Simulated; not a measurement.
**ZnO: one change and its effect**

System: ZnO (4 atoms in the cell).
Method of the first run: DFT PBE, scalar-relativistic, plane waves, PAW, no spin polarisation.

The structure derives from an entry of the Crystallography Open Database. Text and figures count atoms from 1; the logs count them from 0 in places.

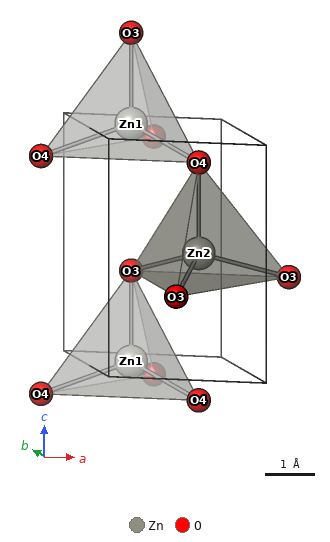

Fig. 1: The structure as given in the input (polyhedral view of the cell of the calculation, seen slightly off an axis; polyhedra are completed across the faces of the cell; atoms are numbered from 1 in the order of the input). An atom can appear more than once, as a periodic image.

The input, the first run:
```yaml
crystal:
  lattice:
    - [3.330633692, 0.0, 0.0]
    - [-1.665316846, 2.884413388, 0.0]
    - [0.0, 0.0, 4.94361]
  atoms:
    - { symbol: Zn, position: [0.3333333333, 0.6666666667, 0.0] }
    - { symbol: Zn, position: [0.6666666667, 0.3333333333, 0.5] }
    - { symbol: O, position: [0.3333333333, 0.6666666667, 0.3821] }
    - { symbol: O, position: [0.6666666667, 0.3333333333, 0.8821] }
basis:
  ecutwfc: 420
kpoints:
  mp_grid: { grid: [12, 12, 6] }
hamiltonian:
  xc: pbe
scf:
  occupations: { method: gaussian, width: 0.05 }
output:
  forces: true
  stress: true
  eigenvalues: true
```

Launched with:
```bash
dft run input.yaml --threads 1 --pin off --max-ram 2560MiB --backend cpu --events-out ev --progress --plain --runs-dir out
```

Hardware: 1 thread of Arm Neoverse V1, 24 GiB of memory available, shared host.

Output, shortened to warnings, some set-up lines, iterations and results (the first run):
```
Basis set: ecut = 420 eV, 929 PW (Γ), exchange–correlation on 48×48×72 points (8 copies of the dense FFT grid, shifted against one another)
Symmetry: 12 space group operations
k-points: 76 of 864 (time reversal used)
Initial density: superposition of atomic densities (neutral atoms: chi_scale 0, normalization atom), corrected by the library's trained network
[...]
SCF iter   1: F=—  HF=-7773.522008 eV  |F-HF|=—  |Δ(HF+E_count)|=         —  Δρ=8.19e-4  dr2=1.09e-4  ethr=1.77e-3  ⟨swp⟩=6.2  Hψ=7422  notcnv=0
SCF iter   2: F=—  HF=-7773.523451 eV  |F-HF|=—  |Δ(HF+E_count)|=   1.44e-3  Δρ=4.72e-4  dr2=4.36e-5  ethr=3.02e-7  ⟨swp⟩=2.8  Hψ=4287  notcnv=0
SCF iter   3: F=—  HF=-7773.523692 eV  |F-HF|=—  |Δ(HF+E_count)|=   2.41e-4  Δρ=2.65e-4  dr2=1.75e-5  ethr=1.21e-7  ⟨swp⟩=2.0  Hψ=2883  notcnv=0
SCF iter   4: F=—  HF=-7773.523730 eV  |F-HF|=—  |Δ(HF+E_count)|=   3.78e-5  Δρ=8.06e-5  dr2=2.31e-6  ethr=4.86e-8  ⟨swp⟩=2.0  Hψ=2954  notcnv=0
SCF iter   5: F=—  HF=-7773.523731 eV  |F-HF|=—  |Δ(HF+E_count)|=   5.94e-7  Δρ=4.27e-5  dr2=7.15e-7  ethr=6.42e-9  ⟨swp⟩=2.0  Hψ=3040  notcnv=0
SCF iter   6: F=-7773.523731 eV  HF=-7773.523731 eV  |F-HF|=6.45e-8  |Δ(HF+E_count)|=   3.54e-8  Δρ=1.53e-5  dr2=9.21e-8  ethr=2.78e-10  ⟨swp⟩=3.0  Hψ=7465  notcnv=0
SCF 1 converged in 6 iterations: F = -7773.523731 eV  dr2 = 9.21e-8
SCF converged after 6 iterations
Free energy (F): -7773.523731 eV
Harris-Foulkes:  -7773.523731 eV  (|F-HF|=6.45e-8)
Internal energy: -7773.523731 eV  (E = F + TS)
E sigma→0 (E₀):  -7773.523731 eV
Fermi energy:    7.652270 eV
--- Per-component energies (eV) ---
  E_band       = 66.571979
  E_kinetic    = 612.364100
  E_local      = -4011.624452  (includes V_loc(G=0)·N_el)
  E_nonlocal   = 1335.638893
  E_hartree    = 1649.948911
  E_xc         = -420.156356
  E_vxc        = -290.130538  (∫ρ·V_xc dr)
  E_paw        = -3980.630940  (= ΣΔE_a)
  E_vpaw       = -879.584027  (= ΣTr[D̂ρ^β])
  E_aug_tail   = 0.004081  (compensation charges beyond the density's cutoff)
  E_ewald      = -2959.067968
  E_smearing   = -0.000000  (= −TS)
  E_closure    = -0.000000  (closes the sum)
  Σ components = -7773.523731   (vs F -7773.523731, Δ=0.00e0)
--- Forces (eV/Å), atoms counted from 1 ---
  atom   1  Zn    -0.00000000    -0.00000000    -0.85604162
  atom   2  Zn     0.00000000     0.00000000    -0.85604162
  atom   3  O     -0.00000000     0.00000000     0.85605385
  atom   4  O      0.00000000    -0.00000000     0.85605385
  max |Σ_I F_I| component: 2.45e-5 eV/Å
--- Stress (GPa, compression-positive) ---
       -0.000160       0.000000       0.000000
        0.000000      -0.000160       0.000000
        0.000000      -0.000000      18.850597
  P = ⅓ Tr σ = 6.2834 GPa (62.834 kbar)
```

For the second run the input was changed thus:
```diff
-    - [0.0, 0.0, 4.94361]
+    - [0.0, 0.0, 5.333895]
```

Predict how the results change.

With the same functional and potentials, the second run lies 35.0 meV per atom lower. The gap on the mesh goes from 0.84 to 0.70 eV. The pressure goes from 6.28 to −4.58 GPa. The largest force goes from 0.856 to 0.031 eV/Å. The volume per atom goes from 11.87 to 12.81 Å³. The number of SCF iterations is the same. The plane waves at Γ go from 929 to 989.

Output, shortened to warnings, some set-up lines, iterations and results (the second run):
```
Basis set: ecut = 420 eV, 989 PW (Γ), exchange–correlation on 48×48×72 points (8 copies of the dense FFT grid, shifted against one another)
Symmetry: 12 space group operations
k-points: 76 of 864 (time reversal used)
Initial density: superposition of atomic densities (neutral atoms: chi_scale 0, normalization atom), corrected by the library's trained network
[...]
SCF iter   1: F=—  HF=-7773.662243 eV  |F-HF|=—  |Δ(HF+E_count)|=         —  Δρ=7.79e-4  dr2=1.75e-4  ethr=1.77e-3  ⟨swp⟩=6.0  Hψ=7253  notcnv=0
SCF iter   2: F=—  HF=-7773.663528 eV  |F-HF|=—  |Δ(HF+E_count)|=   1.29e-3  Δρ=3.89e-4  dr2=2.33e-5  ethr=4.86e-7  ⟨swp⟩=2.7  Hψ=3918  notcnv=0
SCF iter   3: F=—  HF=-7773.663627 eV  |F-HF|=—  |Δ(HF+E_count)|=   9.87e-5  Δρ=2.26e-4  dr2=1.20e-5  ethr=6.49e-8  ⟨swp⟩=2.0  Hψ=2888  notcnv=0
SCF iter   4: F=—  HF=-7773.663659 eV  |F-HF|=—  |Δ(HF+E_count)|=   3.20e-5  Δρ=6.95e-5  dr2=1.26e-6  ethr=3.32e-8  ⟨swp⟩=2.0  Hψ=2781  notcnv=0
SCF iter   5: F=—  HF=-7773.663663 eV  |F-HF|=—  |Δ(HF+E_count)|=   4.13e-6  Δρ=1.89e-5  dr2=1.09e-7  ethr=3.50e-9  ⟨swp⟩=2.0  Hψ=2922  notcnv=0
SCF iter   6: F=-7773.663664 eV  HF=-7773.663664 eV  |F-HF|=5.44e-8  |Δ(HF+E_count)|=   3.93e-7  Δρ=1.25e-5  dr2=6.00e-8  ethr=2.78e-10  ⟨swp⟩=5.2  Hψ=7459  notcnv=0
SCF 1 converged in 6 iterations: F = -7773.663664 eV  dr2 = 6.00e-8
SCF converged after 6 iterations
Free energy (F): -7773.663664 eV
Harris-Foulkes:  -7773.663664 eV  (|F-HF|=5.44e-8)
Internal energy: -7773.663664 eV  (E = F + TS)
E sigma→0 (E₀):  -7773.663664 eV
Fermi energy:    6.508318 eV
--- Per-component energies (eV) ---
  E_band       = 35.289988
  E_kinetic    = 608.028896
  E_local      = -4114.136961  (includes V_loc(G=0)·N_el)
  E_nonlocal   = 1335.155870
  E_hartree    = 1687.339754
  E_xc         = -418.502436
  E_vxc        = -287.869082  (∫ρ·V_xc dr)
  E_paw        = -3980.890473  (= ΣΔE_a)
  E_vpaw       = -880.566894  (= ΣTr[D̂ρ^β])
  E_aug_tail   = 0.004057  (compensation charges beyond the density's cutoff)
  E_ewald      = -2890.662371
  E_smearing   = -0.000000  (= −TS)
  E_closure    = 0.000000  (closes the sum)
  Σ components = -7773.663664   (vs F -7773.663664, Δ=0.00e0)
--- Forces (eV/Å), atoms counted from 1 ---
  atom   1  Zn     0.00000000    -0.00000000     0.03090227
  atom   2  Zn     0.00000000     0.00000000     0.03090227
  atom   3  O     -0.00000000     0.00000000    -0.03089429
  atom   4  O      0.00000000    -0.00000000    -0.03089429
  max |Σ_I F_I| component: 1.60e-5 eV/Å
--- Stress (GPa, compression-positive) ---
       -4.770119       0.000000       0.000000
        0.000000      -4.770119       0.000000
        0.000000       0.000000      -4.189193
  P = ⅓ Tr σ = -4.5765 GPa (-45.765 kbar)
```

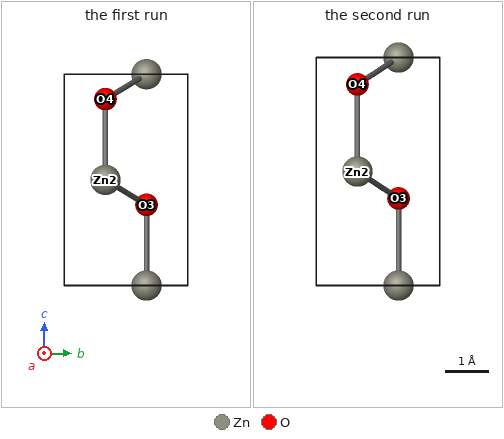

Fig. 2: The two input geometries at one scale (ball-and-stick view of the cell of the calculation, along the a axis). No atom moves by more than 0.005 Å relative to the cell. Cell: a = b stay at 3.331 Å, c 4.944 → 5.334 Å (+7.9 %). Volume +7.9 %. Among the contacts that change: O–Zn 1.889 → 2.038 Å, O–Zn 2.009 → 2.023 Å.

The two runs side by side:

| quantity | the first run | the second run |
| --- | --- | --- |
| outcome | converged | converged |
| free energy per atom (eV) | −1943.3809 | −1943.4159 |
| gap on the mesh (eV) | 0.84 | 0.70 |
| pressure (GPa) | 6.28 | −4.58 |
| volume per atom (Å³) | 11.87 | 12.81 |
| largest force (eV/Å) | 0.856 | 0.031 |
| SCF iterations | 6 | 6 |
| irreducible k-points | 76 | 76 |
| plane waves at Γ | 929 | 989 |
| wall time (shared host) | 7.6 s | 7.8 s |
